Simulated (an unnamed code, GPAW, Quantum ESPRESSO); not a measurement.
# Mg2Ge: valence-band photoemission, part 8 of 8

Aim: the valence spectrum of Mg2Ge from He I to hard X-rays, and which orbitals make each feature.

unnamed code, Quantum ESPRESSO 7.5 and GPAW 26.7.0; DFT, PBE, plane-wave PAW, default files, scalar-relativistic (the session's first sound run).

So far. Step 5 (The same cell in Quantum ESPRESSO): The run ends at a pressure of 0.99 GPa. Step 8 (Quantum ESPRESSO: bands): On this path the gap is indirect, 0.15 eV, with the valence top at Γ and the conduction bottom at X. The least direct gap is 1.06 eV.

The database entry behind the starting cell differs from later determinations by our own check (0.1 to 0.3 % short, probably kX units), so it need not match the best structure at ambient conditions.

### Step 10. Other settings

This step: DFT, PBE, plane-wave PAW, default files, with spin-orbit coupling; changed: scf.algorithm = "direct_min", hamiltonian.pseudopotentials = {"kind": "paw_fr"}, magnetization = {"noncollinear": true, "spin_orbit": true} (unnamed code).

Some settings are changed to see whether the read-outs move.

input.yaml

```yaml
crystal:
  lattice:
    - [0.0, 3.189, 3.189]
    - [3.189, 0.0, 3.189]
    - [3.189, 3.189, 0.0]
  atoms:
    - { symbol: Ge, position: [0.0, 0.0, 0.0] }
    - { symbol: Mg, position: [0.75, 0.75, 0.75] }
    - { symbol: Mg, position: [0.25, 0.25, 0.25] }
kpoints:
  mp_grid: { grid: [10, 10, 10] }
scf:
  occupations: { method: fermi_dirac, width: 0.05 }
  n_extra_bands: 10
  algorithm: direct_min
hamiltonian:
  xc: pbe
  pseudopotentials: { kind: paw_fr }
output:
  forces: true
  stress: true
  dos:
    projected: true
    de: 0.05
    e_range: [-30, 12]
    nscf_kmesh: { grid: [18, 18, 18] }
magnetization:
  noncollinear: true
  spin_orbit: true
```

Run with:

```sh
dft run input.yaml --threads 4 --pin off --max-ram 8192MiB --backend cpu --events-out ev --progress --plain --runs-dir out
```

Numbers of over 12 decimals in the logs are rounded to 6 here.

Output:

```text
[...]
Crystal: 3 atoms, lattice volume = 64.862 Å³
Basis set: ecut = 420 eV, 1243 PW (Γ), exchange–correlation on 64×64×64 points (8 copies of the dense FFT grid, shifted against one another)
Bands: 44, of which v1, the nominal top of the filled ones, is band 34 counted from 1 (33 counted from 0)
Symmetry: 48 space group operations + 48 with time reversal
[...]
k-points: 47 of 1000
Projection manifold: j_resolved (fully-relativistic pseudo-atomic orbitals)
[...]
iter 1 solved again at ethr=1.63e-3 eV; its pass at ethr=1.00e-1 eV (dr2=5.55e-1 eV) is discarded
[...]
SCF iter   2: F=—  HF=-8143.645031 eV  |F-HF|=—  |Δ(HF+E_count)|=   1.96e-2  Δρ=1.20e-2  dr2=4.11e-2  dr2_m=0.00e0 (ungated)  ethr=1.21e-4  |M|=0.00e0 ∫|m|=0.00e0 μB  |m|>n=0.0e0 m-floor=0.0e0 τ_xc=0.0e0  ⟨swp⟩=3.3  Hψ=9088  notcnv=0  defer=25
[...]
spin=Noncollinear: Kerker preconditioning applied to the charge; magnetization (m_x, m_y, m_z) channels mix plain (no charge-response kernel on spin).
SCF iter   3: F=—  HF=-8143.596123 eV  |F-HF|=—  |Δ(HF+E_count)|=   4.89e-2  Δρ=2.08e-3  dr2=6.34e-3  dr2_m=0.00e0 (ungated)  ethr=1.21e-4  |M|=0.00e0 ∫|m|=0.00e0 μB  |m|>n=0.0e0 m-floor=0.0e0 τ_xc=0.0e0  ⟨swp⟩=3.6  Hψ=5316  notcnv=0  defer=24
[...]
SCF iter   5: F=-8143.592763 eV  HF=-8143.592763 eV  |F-HF|=5.73e-8  |Δ(HF+E_count)|=   5.81e-6  Δρ=1.13e-5  dr2=2.42e-8  dr2_m=0.00e0 (ungated)  ethr=7.49e-8  |M|=0.00e0 ∫|m|=0.00e0 μB  |m|>n=0.0e0 m-floor=0.0e0 τ_xc=0.0e0  ⟨swp⟩=4.1  Hψ=5285  notcnv=0  defer=5
the search or the solves at the SCF's close seem to have found levels that the self-consistency loop had missed (the run counts 2). By its estimate they hold under 1e-12 electrons; where the run keeps them, the occupations were computed again with them
SCF 1 converged in 5 iterations: F = -8143.592763 eV  dr2 = 2.42e-8
  Residual-converged pass: ⟨swp⟩=4.0  Hψ=6032  notcnv=0  max |occ|·‖R‖ = 5.9e-6 eV (tolerance 6.7e-6 eV)  dr2=2.34e-8  dr2_m=0.00e0 (ungated)  dr2_onsite=8.84e-8  max |Δocc| = 1.1e-8
[...]
SCF converged after 5 iterations
Stability not checked: this state was not tested for a lower state beside it, because a direct minimisation reached the state, and no test of it is asked (direct_minimisation; see scf.lower_state_search)
Magnetization: |M| = 0.0000 μB,  M = (+0.0000, +0.0000, +0.0000) μB
Absolute magnetization: 0.0000 μB (∫|m|)
  site 0: m = (+0.0000, +0.0000, +0.0000) μB, |m| = 0.0000 μB  (R = 1.14 Å)
  site 1: m = (+0.0000, +0.0000, +0.0000) μB, |m| = 0.0000 μB  (R = 1.14 Å)
  site 2: m = (+0.0000, +0.0000, +0.0000) μB, |m| = 0.0000 μB  (R = 1.14 Å)
Free energy (F): -8143.592763 eV
[...]
Internal energy: -8143.592068 eV  (E = F + TS)
E sigma→0 (E₀):  -8143.592416 eV
Entropy (-TS):   -0.000696 eV (-0.232 meV/atom)
Fermi energy:    7.042149 eV
[...]
--- Stress (GPa, compression-positive) ---
        1.048215      -0.000000       0.000000
       -0.000000       1.048215       0.000000
       -0.000000       0.000000       1.048215
  P = ⅓ Tr σ = 1.0482 GPa (10.482 kbar)
--- Band table (eV; the first three rows and the last of 47) ---
  k-point 0: bands = [... 30 lower, 6.9873, 6.9873, 6.9873, 6.9873, 7.9857, 7.9857, 9.7481, 9.7481, ... 6 higher]
  k-point 1: bands = [... 30 lower, 6.7589, 6.7589, 6.8793, 6.8793, 8.5394, 8.5394, 9.9412, 9.9412, ... 6 higher]
  k-point 2: bands = [... 30 lower, 6.5344, 6.5344, 6.6515, 6.6515, 8.4842, 8.4842, 10.2118, 10.2118, ... 6 higher]
  k-point 46: bands = [... 30 lower, 3.6067, 3.6067, 4.2730, 4.2730, 9.1629, 9.1629, 9.8006, 9.8006, ... 6 higher]
```

It took 78 s on 4 threads of Arm Neoverse N1, shared host; peak memory 0.98 GiB; 5.2 min of CPU time.

Numbers from this step:

```
free energy                                    : -8143.5928 eV
energy at zero smearing                        : -8143.5924 eV
smearing term TS                               : 6.96e-4 eV
Fermi energy                                   : 7.042 eV
gap by band count                              : 0.08456 eV
pressure                                       : 1.048 GPa
zero of energy                                 : Fermi level
share of occupied states in no projected shell : 0.0172 of the occupied states in the window
DOS at the Fermi level                         : 0.0043 states/eV/cell
```

Simulated valence spectra by photon energy, shown to 13 eV, since a deeper line would dwarf them at some energies; the 100 % can be that line's tail at the edge; this run's widths, added to any smearing of the DOS itself: Gaussian 0.45 eV, Lorentzian 0.05 eV plus 0.08 an eV of depth. Intensity against binding energy, zero at the Fermi level; values in % of the maximum within 13 eV:

```tsv
binding energy (eV)	21.2 eV	150 eV	250 eV	1486.7 eV	5414.7 eV
0	9.03	14.2	15.3	8.54	3.77
2	97.1	68.5	82.2	79.1	39.5
4	62.1	64.1	71.7	62.9	35.2
6	2.62	20.9	20.7	8.02	4.76
8	2.21	68.3	68.2	63.1	62.5
10	1.38	41.2	40.4	20.4	16.4
12	-	39.1	38.0	8.04	2.74
```

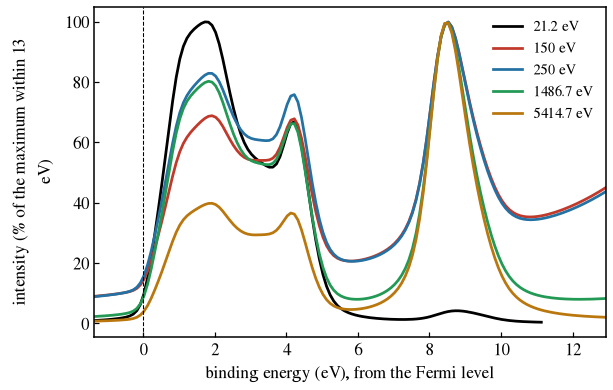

Intensity, plotted against binding energy.

Maxima picked by a test of local sharpness, so broad peaks and shoulders can be missing; peaks within 0.45 eV of a curve's cut are left out. Valence peaks, by row:

```tsv
photon energy (eV)	binding energy (eV)	height (% of the maximum within 13 eV)	main shell	its share (%)
21.2	8.75	4.225	Mg 3s	63.52
21.2	4.2	67.06	Ge 4p	92.94
21.2	1.75	100	Ge 4p	98.18
150	23.75	4934	Ge 3d	100
150	8.5	100	Ge 4s	67.86
150	4.2	68.02	Ge 4p	43.29
150	1.9	68.87	Ge 4p	66.71
250	23.75	4783	Ge 3d	100
250	8.5	100	Ge 4s	69.26
250	4.2	76.07	Ge 4p	52.04
250	1.85	82.98	Ge 4p	74.86
1487	23.75	785.7	Ge 3d	99.98
1487	8.5	100	Ge 4s	90.28
1487	4.2	66.58	Ge 4p	67.64
1487	1.85	80.29	Ge 4p	88
5415	23.75	90.28	Ge 3d	99.87
5415	8.5	100	Ge 4s	96.44
5415	4.15	36.7	Ge 4p	57.47
5415	1.9	39.87	Ge 4p	82.88
```

Spectra as before, but with a recipe of its own (widths, and in some runs the light), which changes peak heights and what is resolved: Gaussian 0.45 eV, Lorentzian 0.05 eV plus 0.08 times the binding energy, unpolarised light, analyser at 60°, Fermi edge at 20 K; some photon energies differ too.

### Step 11. One cell, several programs

Same cell, functional and SCF mesh; potentials, basis and cutoffs are each program's own. Levels count from each run's own zero.

```tsv
quantity	unnamed code	QE	GPAW
gap on the path (eV)	0.15	0.15	0.13
```

### Step 12. What came out

```
least gap on the mesh and the path                           : 0.15 eV
strongest listed peak within 13 eV of the zero, at 1486.7 eV : 8.3 eV binding, mostly Ge 4s
strongest listed peak within 13 eV of the zero, at 21.2 eV   : 1.7 eV binding, mostly Ge 4p
PBE (12 s on 4 threads)                                      : gap 0.15 eV, highest Al Kα peak within 13 eV at 8.3 eV (Ge 4s)
spin–orbit (1.7 min on 4 threads)                            : gap 0.08 eV, highest Al Kα peak within 13 eV at 8.4 eV (Ge 4s)
volume × 1.08 (8.4 s on 4 threads)                           : gap 0.21 eV, highest Al Kα peak within 13 eV at 8.2 eV (Ge 4s)
qe                                                           : gap 0.15 eV, highest Al Kα peak within 13 eV at 8.3 eV (Ge 4s)
other settings (78 s on 4 threads)                           : gap 0.08 eV, highest Al Kα peak within 13 eV at 8.5 eV (Ge 4s)
```

Mg2Ge is an insulator or semiconductor at the base level (gap 0.15 eV), and its valence spectrum changes with photon energy as the shells' cross sections do. At 21.2 eV the valence spectrum has its highest listed peaks within 10.8 eV at 1.7 eV (Ge 4p) and 4.1 eV (Ge 4p). At 1486.7 eV the valence spectrum has its highest listed peaks within 13 eV at 1.8 eV (Ge 4p), 4.1 eV (Ge 4p) and 8.3 eV (Ge 4s), and the deeper Ge 3d line at 23.6 eV is higher still (without the spin–orbit splitting that a measurement shows). The shell named is the one with most of the intensity, cross sections included, not always the one with most states there. In the main run, from 1486.7 eV towards hard X-rays the Ge 4s share grows by 39 points, as its cross section falls more slowly with photon energy than those of the shells it gains on. With spin-orbit coupling on, the gap on the path moves from 0.15 to 0.08 eV. With volume scaled by 1.08, the gap on the path moves from 0.15 to 0.21 eV. The plane-wave programs agree on the gap on the path to 0.01 eV. At 21.2 eV the area is led by Ge 4p (95 %), at 9251.7 eV by Ge 4s (44 %), since cross sections fall faster with photon energy for shells of higher angular momentum. Kohn–Sham levels aren't quasiparticle energies, so peak positions are approximate. Semilocal functionals underbind filled localised shells, so the Ge 3d peak should lie deeper in a measurement, and spin–orbit coupling splits d and f lines of heavy atoms. Each run has its own recipe for the spectra (widths, photon energies, in some runs the light), so peak heights and places can differ between runs for that reason too. Semilocal Kohn–Sham gaps are too small as a rule.

[Logs are printed without paths, hosts, clocks, repeated set-up lines and the standing remarks that a program may print on its own settings, such as how far it seeks lower states.]

[Hosts, paths, dates, database ids (printed as entryN), source tags and the programs' standing remarks are cut or masked in the printed files.]

[Maps of the electrostatic potential energy from the unnamed code leave out the sawtooth potential of an applied field or a dipole correction, so their vacuum need not be flat; work functions include it.]

[Peak lists hold at most the 14 tallest peaks of each spectrum; further lines can be left out.]
